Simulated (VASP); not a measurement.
# Electronic density of states of YAlNi

YAlNi (space group P6̄2m, No. 189), a = 6.951 Å and c = 3.835 Å. A SCAN calculation by VASP (6 × 6 × 9 k-points). The cell was relaxed with SCAN. Zero is the Fermi level.

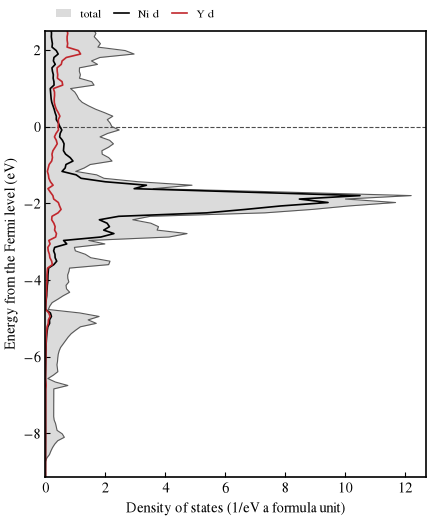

The density of states at the Fermi level is 2.2 per eV and formula unit. The filled states reach without a break from zero down to about −8.6 eV and hold 16 electrons a formula unit; taken together they are mainly Ni d (about 50 %). Of the uppermost eV alone Ni d makes up only about 30 %. The run's other 8 electrons a formula unit lie deeper. The run allowed for magnetic moments and ended with none. The curves by orbital and the shares of the total count only what lies inside spheres round the atoms; the rest lies between them.

Cost of the run (VASP, SCF and DOS, SCAN, spin-polarised, YAlNi, 9 atoms, k-mesh 6×6×9, cutoff 400 eV): 6.1 min of wall time on 8 MPI ranks of AMD EPYC 9R45 (Zen 5), shared host.
